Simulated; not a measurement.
# MnSe (Fm-3m): the volume at zero pressure

Where does the pressure of MnSe (Fm-3m) vanish?

The COD entry's cell or inner coordinates are ideal or old and differ from later refinements, so a difference from it is no clean test against experiment.

Computed with an electronic-structure code (DFT PBE+U (U_eff = 3.9 eV on Mn 3d), scalar-relativistic, plane waves, PAW, unless a step's input says otherwise).

### Step 1. The starting structure

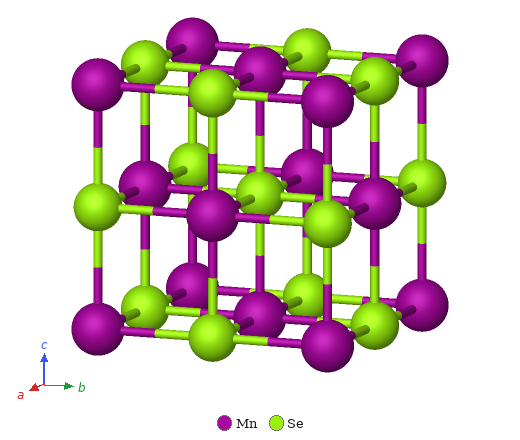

Start, viewed slightly off an axis; manganese purple, selenium green. Atoms on the faces are drawn again on the opposite ones. The cell drawn here is the conventional one.

Coordinates:

```cif
data_structure
_symmetry_space_group_name_H-M 'P 1'
_symmetry_Int_Tables_number 1
_cell_length_a 3.8467
_cell_length_b 3.8467
_cell_length_c 3.8467
_cell_angle_alpha 60.000
_cell_angle_beta 60.000
_cell_angle_gamma 60.000
_cell_volume 40.25
loop_
_atom_site_label
_atom_site_type_symbol
_atom_site_fract_x
_atom_site_fract_y
_atom_site_fract_z
_atom_site_occupancy
Mn1 Mn 0.00000 0.00000 0.00000 1
Se1 Se 0.50000 0.50000 0.50000 1
```

Starting moments: Mn 5.00 μB.

### Step 2. First run, at the start cell

The input, input.yaml:

```yaml
crystal:
  lattice:
    - [0.0, 2.72, 2.72]
    - [2.72, 0.0, 2.72]
    - [2.72, 2.72, 0.0]
  atoms:
    - { symbol: Mn, position: [0.0, 0.0, 0.0], spin: 5.0 }
    - { symbol: Se, position: [0.5, 0.5, 0.5] }
basis:
  ecutwfc: 420
  ecutrho_ratio: 4
kpoints:
  mp_grid: { grid: [5, 5, 5] }
hamiltonian:
  xc: pbe
  hubbard: { sites: [{ species: Mn, l: d, u_eff: 3.9 }] }
scf:
  occupations: { method: gaussian, width: 0.05 }
output:
  forces: true
  stress: true
  eigenvalues: true
  populations: true
  hubbard: { sites: [{ species: Mn, l: d }] }
magnetization:
  spin_polarized: true
```

Started as:

```
dft run input.yaml --threads 4 --pin off --max-ram 10240MiB --backend cpu --events-out ev --progress --plain --runs-dir out
```

The log of the run:

```text
Warning: RAYON_NUM_THREADS=4 ignored (pool sized by the plan → 4); use --threads N
Mn: projections on atomic orbitals take those of the free atom [Ne] 3s2 3p6 3d5 4s2, of charge +0.00 (hamiltonian.pseudopotentials.projection_atoms); the dataset's partial waves leave at most 9.0e-7 of an orbital's norm unspanned inside its sphere
Se: projections on atomic orbitals take those of the free atom [Ar] 3d10 4s2 4p4, of charge +0.00 (hamiltonian.pseudopotentials.projection_atoms); the dataset's partial waves leave at most 2.3e-6 of an orbital's norm unspanned inside its sphere
Engine: dft, x86_64-unknown-linux-gnu
Pseudopotentials: kind: paw
Pseudopotential: Mn, paw, valence charge 15, recommended cutoff 420 eV (normal), Mn.paw
Pseudopotential: Se, paw, valence charge 16, recommended cutoff 420 eV (normal), Se.paw
Functional definition: PBE
  parameter kappa = 0.804
  parameter beta = 0.06672455060314922
  exchange = pbe_x(kappa = kappa, mu = beta*pi^2/3)
  correlation = pbe_c(beta = beta)
Crystal: 2 atoms, lattice volume = 40.247 Å³
Basis set: ecut = 420 eV, 749 PW (Γ), exchange–correlation on 54×54×54 points (8 copies of the dense FFT grid, shifted against one another)
Bands: 22, of which v1, the nominal top of the filled ones, is band 16 counted from 1 (15 counted from 0)
Symmetry: 48 space group operations
Space group: Fm-3m (ITA 225), of the structure as read, at distance tolerance 3.4e-5 Å
Magnetic group: BNS 225.116 (UNI 1618), of the structure as read, at distance tolerance 3.4e-5 Å
k-points: 10 of 125
Non-local potential: Mn, projectors of the file, l = 0: 3, l = 1: 2, l = 2: 3, l = 3: 1
Non-local potential: Se, projectors of the file, l = 0: 2, l = 1: 2, l = 2: 3, l = 3: 1
PAW form: soft (Blöchl's): semilocal exchange-correlation on the pseudo side does not see the compensation charge
PAW one-centre angular grid: Mn, 590 points (default); XC on 64 Gauss nodes
PAW one-centre angular grid: Se, 590 points (default); XC on 64 Gauss nodes
Initial density: superposition of atomic densities (chi_scale 0.1, normalization cell, long waves kept (reshape's long-wave potential 0.00 eV rms))
Starting moments: Σ|m| = 5 μB on 1 of 2 sites
Initial wavefunctions: pseudopotential atomic-orbital guess
Functional: x = pbe(κ = 0.804, μ = 0.2195149727645171), c = pbe(β = 0.06672455060314922)
SCF iter   1: F=—  HF=-9369.047421 eV  |F-HF|=—  |Δ(HF+E_count)|=         —  Δρ=1.12e-1 (↑5.29e-2 ↓1.12e-1)  dr2=1.11e1  dr2_m=3.94e-1  M=4.341 μB ∫|m|=4.344 μB  β_m=0.30  ethr=3.10e-3  ⟨swp⟩=5.0  Hψ=1827  notcnv=0
preconditioner: auto → Kerker (q_TF=auto, 2.612 Å⁻¹)  [metal: Δε(μ)=0.043 eV  Ē_g=10.587 eV  σ=0.050 eV  W_gap=0.43  n_scr=14 (ndim 8)  ℏωp=21.1 eV  f_vac=0.000  D(μ)=3.68/eV (n_scr^D=58)]
spin=Collinear: Kerker preconditioning applied to the charge; magnetization (m = ρ↑ − ρ↓) channel mixes plain (no charge-response kernel on spin).
SCF iter   2: F=—  HF=-9367.769330 eV  |F-HF|=—  |Δ(HF+E_count)|=    1.28e0  Δρ=2.37e-2 (↑2.35e-2 ↓2.37e-2)  dr2=7.31e-1  dr2_m=4.99e-2  M=4.997 μB ∫|m|=5.003 μB  β_m=1.00  ethr=3.10e-3  ⟨swp⟩=3.0  Hψ=1071  notcnv=0  defer=28
preconditioner: auto → none  [insulator: Δε(μ)=0.139 eV  Ē_g=10.485 eV  σ=0.050 eV  W_gap=0.95  n_scr=14 (ndim 8)  ℏωp=21.1 eV  f_vac=0.000  D(μ)=0.22/eV (n_scr^D=0)  ε∞_Penn≈5.1]
SCF iter   3: F=—  HF=-9367.822977 eV  |F-HF|=—  |Δ(HF+E_count)|=   5.36e-2  Δρ=1.30e-2 (↑1.30e-2 ↓9.09e-3)  dr2=1.75e-1  dr2_m=5.14e-3  M=5.000 μB ∫|m|=5.006 μB  β_m=1.00  ethr=2.36e-3  ⟨swp⟩=2.2  Hψ=665  notcnv=0  defer=32
SCF iter   4: F=—  HF=-9367.794413 eV  |F-HF|=—  |Δ(HF+E_count)|=   2.86e-2  Δρ=5.76e-3 (↑5.76e-3 ↓4.88e-3)  dr2=2.89e-2  dr2_m=1.48e-3  M=5.000 μB ∫|m|=5.004 μB  β_m=0.30  ethr=5.63e-4  ⟨swp⟩=3.5  Hψ=909  notcnv=0  defer=32
Mixer restart at iter 4: flushing history
spin-set hold released at iteration 4 (site moments contracting): the magnetisation degrees of freedom join the quasi-Newton model from the next iteration; the mixer history was flushed
SCF iter   5: F=—  HF=-9367.803637 eV  |F-HF|=—  |Δ(HF+E_count)|=   9.22e-3  Δρ=1.83e-3 (↑1.80e-3 ↓1.83e-3)  dr2=1.53e-3  dr2_m=4.79e-4  M=5.000 μB ∫|m|=5.004 μB  β_m=0.50  ethr=9.32e-5  ⟨swp⟩=2.5  Hψ=704  notcnv=0  defer=32
SCF iter   6: F=—  HF=-9367.819774 eV  |F-HF|=—  |Δ(HF+E_count)|=   1.61e-2  Δρ=3.13e-3 (↑3.13e-3 ↓1.68e-3)  dr2=6.36e-3  dr2_m=4.43e-4  M=5.000 μB ∫|m|=5.004 μB  β_m=0.47  ethr=4.94e-6  ⟨swp⟩=2.1  Hψ=832  notcnv=0  defer=32
SCF iter   7: F=—  HF=-9367.819463 eV  |F-HF|=—  |Δ(HF+E_count)|=   3.11e-4  Δρ=4.09e-4 (↑4.09e-4 ↓1.61e-4)  dr2=2.32e-5  dr2_m=2.78e-5  M=5.000 μB ∫|m|=5.004 μB  β_m=0.67  ethr=4.94e-6  ⟨swp⟩=2.1  Hψ=806  notcnv=0  defer=32
SCF iter   8: F=—  HF=-9367.819476 eV  |F-HF|=—  |Δ(HF+E_count)|=   1.33e-5  Δρ=1.20e-4 (↑1.20e-4 ↓3.94e-5)  dr2=2.74e-6  dr2_m=1.91e-6  M=5.000 μB ∫|m|=5.004 μB  β_m=0.71  ethr=7.49e-8  ⟨swp⟩=2.0  Hψ=698  notcnv=0  defer=32
SCF iter   9: F=—  HF=-9367.819477 eV  |F-HF|=—  |Δ(HF+E_count)|=   8.41e-7  Δρ=2.01e-5 (↑7.54e-6 ↓2.01e-5)  dr2=1.74e-7  dr2_m=5.71e-8  M=5.000 μB ∫|m|=5.004 μB  β_m=0.64  ethr=8.84e-9  ⟨swp⟩=2.0  Hψ=684  notcnv=0  defer=32
SCF iter  10: F=-9367.819477 eV  HF=-9367.819477 eV  |F-HF|=3.26e-8  |Δ(HF+E_count)|=   5.05e-8  Δρ=8.20e-6 (↑8.20e-6 ↓7.35e-6)  dr2=1.94e-9  dr2_m=2.16e-8  M=5.000 μB ∫|m|=5.004 μB  ethr=3.23e-10  ⟨swp⟩=7.3  Hψ=2097  notcnv=0
SCF 1 converged in 10 iterations: F = -9367.819477 eV  dr2 = 1.94e-9
SCF converged after 10 iterations
Magnetization: 5.0000 μB (18.0000 up, 13.0000 down)
Absolute magnetization: 5.0002 μB (∫|ρ↑−ρ↓|, with the PAW one-centre terms)
Spin contamination: 0.0130 ħ² per cell (⟨S²⟩ above its minimum at these occupations)
Per-site moments (μB) at R_I (Å): [(4.558221479830279, 1.122), (0.09314825052978425, 1.122)]
Free energy (F): -9367.819477 eV
Harris-Foulkes:  -9367.819477 eV  (|F-HF|=3.26e-8)
Internal energy: -9367.819477 eV  (E = F + TS)
E sigma→0 (E₀):  -9367.819477 eV
Fermi energy:    11.398788 eV
--- Per-component energies (eV) ---
  E_band       = -656.868010
  E_kinetic    = 417.246497
  E_local      = -4403.922788  (includes V_loc(G=0)·N_el)
  E_nonlocal   = -343.006486
  E_hartree    = 2005.801678
  E_xc         = -215.455208
  E_vxc        = -240.398129  (∫ρ·V_xc dr)
  E_hubbard    = 0.532430  (on-site DFT+U / exact-exchange correction)
  E_vhub       = -9.189882  (the Hubbard potential's part of the band-sum identity)
  E_paw        = -3217.998907  (= ΣΔE_a)
  E_vpaw       = -89.202262  (= ΣTr[D̂ρ^β])
  E_aug_tail   = -0.000600  (compensation charges beyond the density's cutoff)
  E_ewald      = -3611.016093
  E_smearing   = -0.000000  (= −TS)
  E_closure    = -0.000000  (closes the sum)
  Σ components = -9367.819477   (vs F -9367.819477, Δ=0.00e0)
--- Forces (eV/Å), atoms counted from 1 ---
  atom   1  Mn    -0.00000000     0.00000000    -0.00000000
  atom   2  Se    -0.00000000     0.00000000     0.00000000
  max |Σ_I F_I| component: 2.10e-30 eV/Å
--- Stress (GPa, compression-positive) ---
        5.130668       0.000000      -0.000000
        0.000000       5.130668       0.000000
       -0.000000       0.000000       5.130668
  P = ⅓ Tr σ = 5.1307 GPa (51.307 kbar)
--- Band table (eV; the first three rows and the last of 20) ---
  k-point 0 ↑: bands = ["-71.4981", "-40.2370", "-40.2370", "-40.2370", "-36.2718", "-36.2718", "-36.2651", "-36.2651", "-36.2651", "-3.1466", "5.2855", "5.2855", "5.2855", "5.3849", "5.3849", "9.9111", "9.9111", "9.9111", "12.2204", "19.4070", "19.4070", "19.4070"]
  k-point 1 ↑: bands = ["-71.4981", "-40.2385", "-40.2374", "-40.2374", "-36.2715", "-36.2715", "-36.2650", "-36.2649", "-36.2649", "-2.7931", "5.0732", "5.1106", "5.1106", "5.4197", "5.4197", "7.8179", "10.3062", "10.3062", "14.0998", "17.7757", "18.3158", "18.3158"]
  k-point 2 ↑: bands = ["-71.4980", "-40.2409", "-40.2380", "-40.2380", "-36.2709", "-36.2709", "-36.2648", "-36.2646", "-36.2646", "-2.0697", "4.1233", "4.7589", "4.7589", "5.6166", "5.6166", "6.6106", "10.9685", "10.9685", "13.8514", "16.3661", "16.3661", "18.7758"]
  k-point 9 ↓: bands = ["-66.5371", "-36.2532", "-36.2519", "-36.2461", "-36.2458", "-36.2456", "-35.3701", "-35.3693", "-35.3662", "-1.5773", "6.2835", "7.3433", "7.9949", "13.2067", "13.3010", "13.6732", "14.0290", "14.0776", "16.1892", "17.8583", "18.5002", "20.6502"]
Occupation matrices written to <dir>
--- Löwdin populations: 2 sites ---
  site symbol       q [e]    m [muB]
     0     Mn     13.8444     4.7827
     1     Se     17.0197     0.1710
  spilling = 0.004384 (of n_electrons = 31.000000)
--- Occupation matrices: 1 shell (run DFT+U table (all-electron-ortho-atomic); ε = 7.68e-4) ---
  Mn0 d_3D: site group Oh (m-3m)
  Mn0 d_3D up     Tr n = 4.9810  λ = 0.993 0.993 0.998 0.998 0.998  [2× z2 0.50 (Eg 1.00) Eg(1.00) | 3× xz 0.33 (T2g 1.00) T2g(1.00)]
  Mn0 d_3D dn     Tr n = 0.2778  λ = 0.022 0.022 0.022 0.105 0.105  [3× xz 0.33 (T2g 1.00) T2g(1.00) | 2× z2 0.50 (Eg 1.00) Eg(1.00)]
  Tr n, λ and their labels are of the run-group-symmetrised matrices; stabiliser: 48 of 96 elements of G0×{1,Θ} (closed), max defect 2.3e-15 at τ = 1.6e-4
```

Wall time 3.9 s (4 threads of Intel Xeon at 2.50GHz (Skylake/Cascade Lake), shared host); peak memory 0.37 GiB.

Result: volume 20.124 Å³/atom, pressure 5.13 GPa, mesh gap 0.67 eV, moments in the atoms' spheres Mn 4.56; Se 0.09 μB.

### Step 3. The same volume, run 2

input.yaml, as its differences from that of step 2:

```diff
@@ -12,3 +12,3 @@
 kpoints:
-  mp_grid: { grid: [5, 5, 5] }
+  mp_grid: { grid: [10, 10, 10] }
 hamiltonian:
@@ -18,2 +18,3 @@
   occupations: { method: gaussian, width: 0.05 }
+  lower_state_search: "off"
 output:
@@ -26 +27,7 @@
   spin_polarized: true
+checkpoint:
+  read: start.run
+  write: ck
+  compress: false
+  write_wavefunctions: false
+  write_every: 100000
```

start.run holds the state that an earlier run reached from these same starting moments.

Started as:

```
dft run input.yaml --threads 4 --pin off --max-ram 10240MiB --backend cpu --events-out ev --progress --plain --runs-dir out
```

The log of the run:

```text
Warning: RAYON_NUM_THREADS=4 ignored (pool sized by the plan → 4); use --threads N
Mn: projections on atomic orbitals take those of the free atom [Ne] 3s2 3p6 3d5 4s2, of charge +0.00 (hamiltonian.pseudopotentials.projection_atoms); the dataset's partial waves leave at most 9.0e-7 of an orbital's norm unspanned inside its sphere
Se: projections on atomic orbitals take those of the free atom [Ar] 3d10 4s2 4p4, of charge +0.00 (hamiltonian.pseudopotentials.projection_atoms); the dataset's partial waves leave at most 2.3e-6 of an orbital's norm unspanned inside its sphere
[... 9 set-up lines as earlier in the session ...]
Crystal: 2 atoms, lattice volume = 40.247 Å³
Basis set: ecut = 420 eV, 749 PW (Γ), exchange–correlation on 54×54×54 points (8 copies of the dense FFT grid, shifted against one another)
Bands: 22, of which v1, the nominal top of the filled ones, is band 16 counted from 1 (15 counted from 0)
[... 2 set-up lines as earlier in the session ...]
Magnetic group: BNS 225.116 (UNI 1618), of the structure as read, at distance tolerance 3.4e-5 Å
k-points: 47 of 1000
[... 5 set-up lines as earlier in the session ...]
Initial density: read from a saved state, or passed on in memory by an earlier SCF of this step, an earlier step, the calling program or the single point that the run made first
Stability of the state it starts from, as read at its close in the collinear treatment: not read negative (Ritz values of 1 − χ₀K, real part plus size of imaginary part, from 0.94 to 0.99, by its mixing steps under the symmetry group of the SCF that read it); its run was given moments
Starting moments: Σ|m| = 5 μB on 1 of 2 sites; this step starts from the density that it was given
[... 2 set-up lines as earlier in the session ...]
iter 1 solved again at ethr=7.09e-7 eV; its pass at ethr=3.10e-3 eV (dr2=2.20e-4 eV) is discarded
SCF iter   1: F=—  HF=-9367.842017 eV  |F-HF|=—  |Δ(HF+E_count)|=         —  Δρ=5.04e-4 (↑5.04e-4 ↓1.27e-4)  dr2=2.39e-4  dr2_m=1.38e-5  M=5.000 μB ∫|m|=5.004 μB  β_m=0.30  ethr=7.09e-7  ⟨swp⟩=2.3  Hψ=13326  notcnv=0
preconditioner: auto → none  [insulator: Δε(μ)=0.189 eV  Ē_g=10.657 eV  σ=0.050 eV  W_gap=0.99  n_scr=14 (ndim 8)  ℏωp=21.1 eV  f_vac=0.000  D(μ)=0.00/eV (n_scr^D=0)  ε∞_Penn≈4.9]
SCF iter   2: F=—  HF=-9367.841973 eV  |F-HF|=—  |Δ(HF+E_count)|=   4.46e-5  Δρ=3.09e-4 (↑3.09e-4 ↓8.24e-5)  dr2=4.94e-5  dr2_m=8.53e-6  M=5.000 μB ∫|m|=5.003 μB  β_m=0.42  ethr=7.09e-7  ⟨swp⟩=1.9  Hψ=2267  notcnv=0
SCF iter   3: F=—  HF=-9367.841976 eV  |F-HF|=—  |Δ(HF+E_count)|=   3.00e-6  Δρ=1.15e-4 (↑1.15e-4 ↓6.90e-5)  dr2=2.81e-6  dr2_m=2.46e-6  M=5.000 μB ∫|m|=5.003 μB  β_m=0.47  ethr=1.59e-7  ⟨swp⟩=2.0  Hψ=2640  notcnv=0
SCF iter   4: F=—  HF=-9367.841980 eV  |F-HF|=—  |Δ(HF+E_count)|=   4.57e-6  Δρ=5.37e-5 (↑4.65e-5 ↓5.37e-5)  dr2=6.74e-7  dr2_m=7.28e-7  M=5.000 μB ∫|m|=5.003 μB  β_m=0.57  ethr=9.05e-9  ⟨swp⟩=2.2  Hψ=2823  notcnv=0
SCF iter   5: F=-9367.841982 eV  HF=-9367.841982 eV  |F-HF|=4.78e-8  |Δ(HF+E_count)|=   1.71e-6  Δρ=1.10e-5 (↑9.72e-6 ↓1.10e-5)  dr2=8.88e-9  dr2_m=3.72e-8  M=5.000 μB ∫|m|=5.003 μB  ethr=3.23e-10  ⟨swp⟩=3.3  Hψ=8225  notcnv=0
SCF 1 converged in 5 iterations: F = -9367.841982 eV  dr2 = 8.88e-9
SCF converged after 5 iterations
Magnetization: 5.0000 μB (18.0000 up, 13.0000 down)
Absolute magnetization: 5.0002 μB (∫|ρ↑−ρ↓|, with the PAW one-centre terms)
Spin contamination: 0.0143 ħ² per cell (⟨S²⟩ above its minimum at these occupations)
Per-site moments (μB) at R_I (Å): [(4.560648696075109, 1.122), (0.08677487685665185, 1.122)]
Free energy (F): -9367.841982 eV
Harris-Foulkes:  -9367.841982 eV  (|F-HF|=4.78e-8)
Internal energy: -9367.841978 eV  (E = F + TS)
E sigma→0 (E₀):  -9367.841980 eV
Entropy (-TS):   -0.000004 eV (-0.002 meV/atom)
Fermi energy:    11.189625 eV
--- Per-component energies (eV) ---
  E_band       = -657.276310
  E_kinetic    = 417.090710
  E_local      = -4403.427829  (includes V_loc(G=0)·N_el)
  E_nonlocal   = -343.022146
  E_hartree    = 2005.403290
  E_xc         = -215.438779
  E_vxc        = -240.376844  (∫ρ·V_xc dr)
  E_hubbard    = 0.532489  (on-site DFT+U / exact-exchange correction)
  E_vhub       = -9.186807  (the Hubbard potential's part of the band-sum identity)
  E_paw        = -3217.963021  (= ΣΔE_a)
  E_vpaw       = -89.153750  (= ΣTr[D̂ρ^β])
  E_aug_tail   = -0.000600  (compensation charges beyond the density's cutoff)
  E_ewald      = -3611.016093
  E_smearing   = -0.000004  (= −TS)
  E_closure    = -0.000000  (closes the sum)
  Σ components = -9367.841982   (vs F -9367.841982, Δ=0.00e0)
--- Forces (eV/Å), atoms counted from 1 ---
  atom   1  Mn    -0.00000000     0.00000000     0.00000000
  atom   2  Se    -0.00000000     0.00000000    -0.00000000
  max |Σ_I F_I| component: 3.42e-30 eV/Å
--- Stress (GPa, compression-positive) ---
        4.970148      -0.000000      -0.000000
       -0.000000       4.970148      -0.000000
        0.000000       0.000000       4.970148
  P = ⅓ Tr σ = 4.9701 GPa (49.701 kbar)
--- Band table (eV; the first three rows and the last of 94) ---
  k-point 0 ↑: bands = ["-71.5016", "-40.2400", "-40.2400", "-40.2400", "-36.2988", "-36.2988", "-36.2921", "-36.2921", "-36.2921", "-3.1567", "5.2832", "5.2832", "5.2832", "5.3837", "5.3837", "9.9024", "9.9024", "9.9024", "12.2109", "19.4019", "19.4019", "19.4019"]
  k-point 1 ↑: bands = ["-71.5016", "-40.2404", "-40.2401", "-40.2401", "-36.2987", "-36.2987", "-36.2921", "-36.2920", "-36.2920", "-3.0641", "5.2412", "5.2735", "5.2735", "5.3503", "5.3503", "9.0535", "10.0130", "10.0130", "13.0531", "18.4652", "19.2929", "19.2929"]
  k-point 2 ↑: bands = ["-71.5015", "-40.2415", "-40.2404", "-40.2404", "-36.2985", "-36.2985", "-36.2920", "-36.2919", "-36.2919", "-2.8035", "5.0704", "5.1087", "5.1087", "5.4177", "5.4177", "7.8106", "10.2980", "10.2980", "14.0907", "17.7688", "18.3110", "18.3110"]
  k-point 46 ↓: bands = ["-66.5400", "-36.2808", "-36.2795", "-36.2740", "-36.2738", "-36.2734", "-35.3729", "-35.3719", "-35.3693", "-1.5045", "6.5297", "7.2040", "7.5426", "13.0785", "13.2605", "13.6478", "13.8213", "14.0809", "16.0555", "18.5055", "19.0323", "19.7034"]
Occupation matrices written to <dir>
--- Löwdin populations: 2 sites ---
  site symbol       q [e]    m [muB]
     0     Mn     13.8470     4.7863
     1     Se     17.0131     0.1639
  spilling = 0.004512 (of n_electrons = 31.000000)
--- Occupation matrices: 1 shell (run DFT+U table (all-electron-ortho-atomic); ε = 3.42e-3) ---
  Mn0 d_3D: site group Oh (m-3m)
  Mn0 d_3D up     Tr n = 4.9804  λ = 0.993 0.993 0.998 0.998 0.998  [2× z2 0.50 (Eg 1.00) Eg(1.00) | 3× xz 0.33 (T2g 1.00) T2g(1.00)]
  Mn0 d_3D dn     Tr n = 0.2770  λ = 0.023 0.023 0.023 0.105 0.105  [3× xz 0.33 (T2g 1.00) T2g(1.00) | 2× z2 0.50 (Eg 1.00) Eg(1.00)]
  Tr n, λ and their labels are of the run-group-symmetrised matrices; stabiliser: 48 of 96 elements of G0×{1,Θ} (closed), max defect 2.4e-15 at τ = 7.2e-4
```

Run time: 6.1 s. Hardware: 4 threads of Intel Xeon at 2.50GHz (Skylake/Cascade Lake), shared host; peak memory 0.43 GiB.

Result: volume 20.124 Å³/atom, pressure 4.97 GPa, mesh gap 0.19 eV, moments in the atoms' spheres Mn 4.56; Se 0.09 μB.

(Part 1 of 3 ends here.)
